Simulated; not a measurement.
# Sb_Zn-S_F in KZnF3 (Pm-3m): charge-transition levels and formation energies

Wanted: the transition levels of a complex in KZnF3 (Pm-3m), from a cell of 40 host atoms with 1 Zn and 1 F taken out and 1 Sb and 1 S put in.

Program: an electronic-structure code. Level of theory: place-levels on PBEsol runs: charge-transition levels and formation energies with image-charge correction and potential alignment at the atomic sites. Results are calculated unless marked as measured.

### Step 1. The starting structure

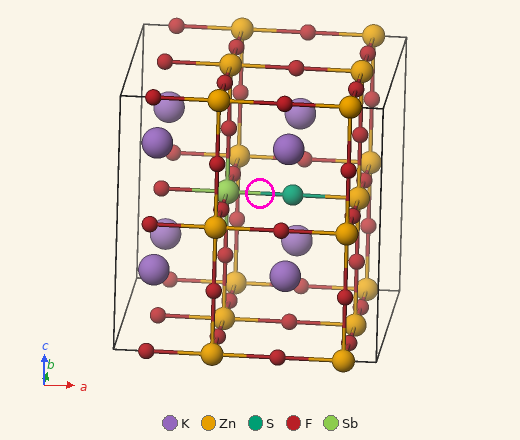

The starting structure, seen slightly off an axis (potassium purple, zinc orange, sulfur teal, fluorine red, antimony green). A ring marks the centre wherever it is empty. Some periodic images of atoms are drawn too.

The cell holds 40 atoms: 8 K, 7 Zn, 1 S, 23 F and 1 Sb. Its edges and angles: a = 8.104 Å, b = 8.104 Å, c = 8.104 Å, α = 90.0°, β = 90.0°, γ = 90.0°. It derives from KZnF3 (space group Pm-3m). Nearest the centre at fractional (0.875, 0.250, 0.250): S3 at 1.01 Å, Sb22 at 1.01 Å, F24 at 2.27 Å, F30 at 2.27 Å, F25 at 2.27 Å, F34 at 2.27 Å, Zn2 at 3.04 Å, K1 at 3.04 Å.

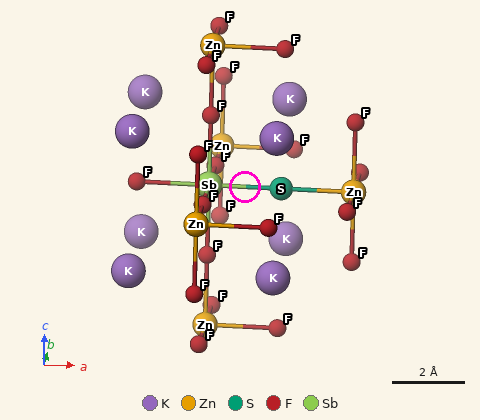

The atoms within 5 Å of the centre. A ring marks the centre wherever it is empty.

Known beforehand: the electronic dielectric constant, 2.43, and the static one, 9.94, computed on the host (DFPT, PBEsol).

The cell's shortest repeat is 8.1 Å.

### Step 2. Charge states

A transition level is the Fermi level at which two charge states cost the same, so each charge needs its own total energy, at its own relaxed structure.

Each atom starts 0.05 Å or so off its site in a random direction: a symmetric start keeps its symmetry, and would miss off-centre moves and Jahn–Teller distortions. Forces are taken at one point at (¼, ¼, ¼). The cell holds 1 electron more than the neutral one, with a uniform background that keeps it neutral on the whole. The electron count is odd, so at least one spin is unpaired; this run locks the moment at 1 μB.

One state's input; the others differ in charge, spin, start and seed, and in occupations where the table says so.

qm1_M1.relax/input.yaml

```yaml
crystal:
  lattice:
    - [8.10382899, 0.0, 0.0]
    - [0.0, 8.10382899, 0.0]
    - [0.0, 0.0, 8.10382899]
  atoms:
    - { symbol: K, position: [0.0, 0.0, 0.0] }
    - { symbol: Zn, position: [0.25, 0.25, 0.25] }
    - { symbol: S, position: [0.0, 0.25, 0.25] }
    - { symbol: F, position: [0.25, 0.0, 0.25] }
    - { symbol: F, position: [0.25, 0.25, 0.0] }
    - { symbol: K, position: [0.0, 0.0, 0.5] }
    - { symbol: Zn, position: [0.25, 0.25, 0.75] }
    - { symbol: F, position: [0.0, 0.25, 0.75] }
    - { symbol: F, position: [0.25, 0.0, 0.75] }
    - { symbol: F, position: [0.25, 0.25, 0.5] }
    - { symbol: K, position: [0.0, 0.5, 0.0] }
    - { symbol: Zn, position: [0.25, 0.75, 0.25] }
    - { symbol: F, position: [0.0, 0.75, 0.25] }
    - { symbol: F, position: [0.25, 0.5, 0.25] }
    - { symbol: F, position: [0.25, 0.75, 0.0] }
    - { symbol: K, position: [0.0, 0.5, 0.5] }
    - { symbol: Zn, position: [0.25, 0.75, 0.75] }
    - { symbol: F, position: [0.0, 0.75, 0.75] }
    - { symbol: F, position: [0.25, 0.5, 0.75] }
    - { symbol: F, position: [0.25, 0.75, 0.5] }
    - { symbol: K, position: [0.5, 0.0, 0.0] }
    - { symbol: Sb, position: [0.75, 0.25, 0.25] }
    - { symbol: F, position: [0.5, 0.25, 0.25] }
    - { symbol: F, position: [0.75, 0.0, 0.25] }
    - { symbol: F, position: [0.75, 0.25, 0.0] }
    - { symbol: K, position: [0.5, 0.0, 0.5] }
    - { symbol: Zn, position: [0.75, 0.25, 0.75] }
    - { symbol: F, position: [0.5, 0.25, 0.75] }
    - { symbol: F, position: [0.75, 0.0, 0.75] }
    - { symbol: F, position: [0.75, 0.25, 0.5] }
    - { symbol: K, position: [0.5, 0.5, 0.0] }
    - { symbol: Zn, position: [0.75, 0.75, 0.25] }
    - { symbol: F, position: [0.5, 0.75, 0.25] }
    - { symbol: F, position: [0.75, 0.5, 0.25] }
    - { symbol: F, position: [0.75, 0.75, 0.0] }
    - { symbol: K, position: [0.5, 0.5, 0.5] }
    - { symbol: Zn, position: [0.75, 0.75, 0.75] }
    - { symbol: F, position: [0.5, 0.75, 0.75] }
    - { symbol: F, position: [0.75, 0.5, 0.75] }
    - { symbol: F, position: [0.75, 0.75, 0.5] }
  host:
    repeats: [2, 2, 2]
    atoms:
      - { symbol: K, position: [0.0, 0.0, 0.0] }
      - { symbol: Zn, position: [0.5, 0.5, 0.5] }
      - { symbol: F, position: [0.0, 0.5, 0.5] }
      - { symbol: F, position: [0.5, 0.0, 0.5] }
      - { symbol: F, position: [0.5, 0.5, 0.0] }
total_charge: -1
basis:
  ecutwfc: 420
  xc_grid: 2
hamiltonian:
  xc: pbesol
kpoints:
  mp_grid: { grid: [1, 1, 1], shift: [0.25, 0.25, 0.25] }
magnetization:
  spin_polarized: true
  initial_magnetization: 1
  spin_locking: { lock_magnetization: hard }
scf:
  occupations: { method: fixed }
  max_iter: 80
output:
  forces: true
  charged_corrections:
    epsilon: 2.43
    static_epsilon: 9.94
    defect_position: [0.875, 0.25, 0.25]
relax:
  f_tol: 0.02
  max_steps: 80
  random_displacement: { amplitude: 0.05, seed: 2011 }
checkpoint:
  write: "../qm1_M1.relax.run"
  compress: false
  write_wavefunctions: true
  write_every: 100000
```

Command:

```bash
$ dft run input.yaml --threads 2 --pin off --max-ram 3768MiB --backend cpu --events-out ev --progress --plain --runs-dir out
```

The run of this state that the levels use, under PBEsol:

qm1_M1.point/input.yaml

```yaml
crystal:
  checkpoint: "../qm1_M1.relax.run"
  host: checkpoint
total_charge: -1
basis:
  ecutwfc: 420
  xc_grid: 2
hamiltonian:
  xc: pbesol
kpoints:
  mp_grid: { grid: [1, 1, 1], shift: [0.25, 0.25, 0.25] }
magnetization:
  spin_polarized: true
  initial_magnetization: 1
  spin_locking: { lock_magnetization: hard }
scf:
  occupations: { method: fixed }
  max_iter: 80
output:
  forces: true
  eigenvalues: true
  charged_corrections:
    epsilon: 2.43
    static_epsilon: 9.94
    defect_position: [0.875, 0.25, 0.25]
  eigenstates: { localisation: true }
  populations: true
  efg: {}
  band_densities: [{ bands: [v1, v1] }, { bands: [c1, c1] }]
  write_density: true
  write_potential: true
  volumetric_format: npy
checkpoint:
  read: "../qm1_M1.relax.run"
  write: "../qm1_M1.point.run"
  compress: false
  write_wavefunctions: false
  write_every: 100000
```

Relaxations under PBEsol at one point at (¼, ¼, ¼); times on 2 threads of Arm Neoverse V1, shared host:

| charge | moment (μB) | occupations | outcome | steps | largest displacement against the far atoms (Å) | time |
| --- | --- | --- | --- | --- | --- | --- |
| −1 | 1 | fixed | converged | 14 | 0.91 | 4.9 min |
| 0 | 0 | fixed | converged | 17 | 1.01 | 2.8 min |
| +1 | 1 | fixed | converged | 18 | 0.69 | 6 min |

Single points under PBEsol at one point at (¼, ¼, ¼); times on 2 threads of Arm Neoverse V1, shared host:

| charge | moment (μB) | occupations | outcome | time |
| --- | --- | --- | --- | --- |
| −1 | 1 | fixed | converged | 31 s |
| 0 | 0 | fixed | converged | 11 s |
| +1 | 1 | fixed | converged | 29 s |

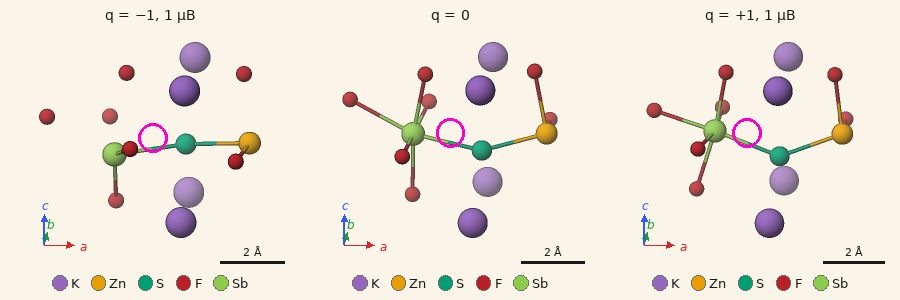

The structures near the centre after relaxation with PBEsol, by charge. A ring marks the centre wherever it is empty. Bonds to atoms that aren't drawn are left out.

Distances (Å) from the ideal centre to the nearest atoms after relaxation with PBEsol:

| charge | moment (μB) | 1. | 2. | 3. | 4. | 5. | 6. |
| --- | --- | --- | --- | --- | --- | --- | --- |
| −1 | 1 | S 1.13 | Sb 1.32 | F 2.33 | F 2.35 | F 2.65 | F 2.76 |
| 0 | 0 | S 1.17 | Sb 1.21 | F 2.20 | F 2.35 | F 2.55 | F 2.64 |
| +1 | 1 | Sb 1.05 | S 1.32 | F 2.20 | F 2.32 | F 2.49 | F 2.58 |

### Step 3. Placing the levels, PBEsol

A charged cell interacts with its images and the background, and its potential has another zero than the host's. place-levels removes the first by a point-charge model, screened by the static dielectric constant since the ions have relaxed around the charge, and the second by comparing potentials at atoms far from the defect.

The host is a run of the defect-free crystal in the same cutoffs, grids and k-points, so that basis and sampling errors cancel in part in the differences. The host is run in a cell of 5 atoms on a matching mesh. Its band edges are searched through the zone by a band path, so the gap is smaller than, or equal to, that on the mesh. Chemical potentials are energies per atom of Zn (hcp), Sb (A7 rhombohedral), F (F2 molecule) and S (S12 rings, Pnnm, not the stable S8 form), run with the same functional and cutoff.

levels.point.yaml

```yaml
host:
  run: host.point.run
states: [qm1_M1.point.run, q0.point.run, qp1_M1.point.run]
geometry_from:
  qm1_M1.point.run: qm1_M1.relax.run
  q0.point.run: q0.relax.run
  qp1_M1.point.run: qp1_M1.relax.run
chemical_potentials:
  Zn:
    energy: -3280.903852
    dataset: "<sha256 of the dataset>"
  Sb:
    energy: -6408.086395
    dataset: "<sha256 of the dataset>"
  F:
    energy: -797.642924
    dataset: <sha256 of the dataset>
  S:
    energy: -884.879081
    dataset: "<sha256 of the dataset>"
```

Command:

```bash
$ dft place-levels levels.point.yaml -- --threads 2 --pin off --max-ram 3768MiB
```

Numbers of over 12 decimals in the logs are rounded to 6 here.

Output:

```text
[... repeated set-up lines and file paths are left out, and long positions are rounded to six places ...]
(+1/0) 1.338 eV above the valence edge, 2.371 eV under the conduction edge
(0/-1) 4.350 eV above the valence edge (+4.479 eV without the band-filling correction), in the conduction band
formation energy of charge +1: +4.902 eV with the Fermi level at the valence edge
formation energy of charge 0: +6.240 eV with the Fermi level at the valence edge
formation energy of charge -1: +10.590 eV with the Fermi level at the valence edge
  edges by pbesol, gap 3.709 eV; the host is sampled to repeats of 11.46 Å
  the defect's cells are sampled to repeats of 11.46 Å, like sampling
  charge +1: -60834.8081 eV with its correction of +0.827 eV, at epsilon 9.94, aligned at sites: +0.5729 eV, mean over 24 atomic sites at or beyond 4.05 Å from the defect at [0.8750, 0.2500, 0.2500], with +0.000000 for the charge's moments and without [...]
  charge 0: +0.000 eV for its dipole among its images, +0.000 omitted
  charge -1: -60820.8499 eV with its correction of -0.331 eV, at epsilon 9.94, aligned at sites: +0.5848 eV, mean over 24 atomic sites at or beyond 4.05 Å from the defect at [0.8750, 0.2500, 0.2500], with +0.000000 for the charge's moments and without [...]
  of states[2] (qp1_M1.point.run): how wide its charge is, is not read beside other atoms or cores, and a band state would take no correction. [...]
  of states[1] (q0.point.run): its alignment with the host at atomic sites is doubtful: the mean over the far sites moves by +0.1550 eV from their farther parts to their nearer, more than 0.05 eV. [...]
  of states[0] (qm1_M1.point.run): how wide its charge is, is not read beside other atoms or cores, and a band state would take no correction. [...]
```

Wall time 0.19 s (2 threads of Arm Neoverse V1, shared host).

Levels between the charges placed, in eV above the valence top:

|  | gap (eV) | (+1/0) | (0/−1) |
| --- | --- | --- | --- |
| PBEsol | 3.71 | 1.34 | 4.35 |

Corrections by state:

| charge | moment (μB) | image terms and alignment (eV) | band filling (eV) | ε used | over the lowest of its charge, as the program ranks them, band filling apart (eV) |
| --- | --- | --- | --- | --- | --- |
| +1 | 1.0 | 0.827 | - | 9.94 | 0.000 |
| 0 | 0.0 | 0.000 | - | - | 0.000 |
| −1 | 1.0 | -0.331 | -0.129 | 9.94 | 0.000 |

From the program's caveats on the states, each cut to its opening words:

- charge +1 (1 μB), −1 (1 μB): how wide its charge is, is not read beside other atoms or cores, and a band state would take no correction
- charge +1 (1 μB): its alignment with the host at atomic sites is doubtful: the mean over the far sites moves by +0.0711 eV from their farther parts to their nearer, more than [...]
- charge +1 (1 μB): its displacements don't fall off away from the defect: farther atoms stand 0.06 Å off the host's places
- charge 0: its alignment with the host at atomic sites is doubtful: the mean over the far sites moves by +0.1550 eV from their farther parts to their nearer, more than [...]
- charge 0: its displacements don't fall off away from the defect: farther atoms stand 0.061 Å off the host's places
- charge −1 (1 μB): a band-filling correction moves a carrier to the host's band edge, which changes its energy by -0.129 eV
- charge −1 (1 μB): its alignment with the host at atomic sites is doubtful: the mean over the far sites moves by +0.1877 eV from their farther parts to their nearer, more than [...]
- charge −1 (1 μB): its displacements don't fall off away from the defect: farther atoms stand 0.062 Å off the host's places
- charge −1 (1 μB): flagged: stability check not made

Chemical potentials of the elements' reference phases, run alike. Formation energies (elemental references), with the Fermi level at the valence top and at the conduction bottom (gap 3.71 eV):

| charge | at valence top (eV) | at conduction bottom (eV) | correction included (eV) |
| --- | --- | --- | --- |
| +1 | 4.90 | 8.61 | 0.83 |
| 0 | 6.24 | 6.24 | 0.00 |
| −1 | 10.59 | 6.88 | -0.46 |

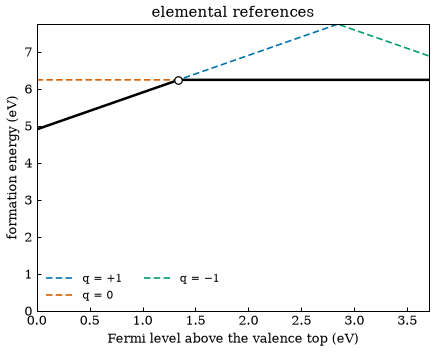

Formation energy against Fermi level; the thick line follows the lowest charge state and circles mark the transition levels.

The lowest state changes at 1.34 eV (+1/0) above the valence top.

### Step 4. Results

```yaml
gap_of_the_host: 3.71 eV (PBEsol)
level_plus_1_over_0: 1.34 eV above the valence top
level_0_minus_1: 4.35 eV above the valence top, past the conduction bottom (4.48 eV above the valence top without the band-filling term)
lowest_of_the_charges_placed_just_above_the_valence_top_0p02_ev: +1
lowest_of_the_charges_placed_just_below_the_conduction_bottom_0p02_ev: 0
lowest_formation_energy_at_mid_gap_of_the_charges_run_elemental_references: 6.24 eV
```

**Reading.** Of the charges placed (−1, 0 and +1), the lowest changes at 1.34 eV (+1/0) above the valence top, in a gap of 3.71 eV. Charges above +1 were not placed, so these runs say nothing of levels that involve them. States placed: +1 at 1 μB; 0 at 0 μB; −1 at 1 μB. Other spin states or structures, where not listed, weren't placed. The program finds carriers beyond a band edge of the host and adds a band-filling term at charge −1 (-0.13 eV); steps to such a charge show no bound level, and a defect level inside a band would be read the same way. Sb and S is taken at its element; compounds, which aren't counted here, bound the chemical potentials and would shift these formation energies. The program doubts the alignment of potentials for at least one state, a sign that the cell is small. Limits: one k-point off the zone centre stands for the whole zone; the images are only 8.1 Å apart; PBEsol makes the gap too small and tends to spread out bound carriers; where a gas molecule sets a chemical potential or the host's formation energy, its binding is uncorrected; spin–orbit coupling, which can matter with heavy atoms, is left out.

[Logs are printed without paths, hosts, clocks, repeated set-up lines and the standing remarks that a program may print on its own settings, such as how far it seeks lower states.]

[Hosts, paths, dates, database ids (printed as entryN), source tags and the programs' standing remarks are cut or masked in the printed files.]

[Where a table of states has a column of steps, it counts the stored structures, which are thinned; the runs took as many ionic steps or more.]

[A defect's name tells the site on which it was built; relaxed atoms can leave that site.]

[For some hosts the program warned that the k-mesh of the response run may be too coarse for force constants and the static dielectric constant; such warnings are not shown here.]
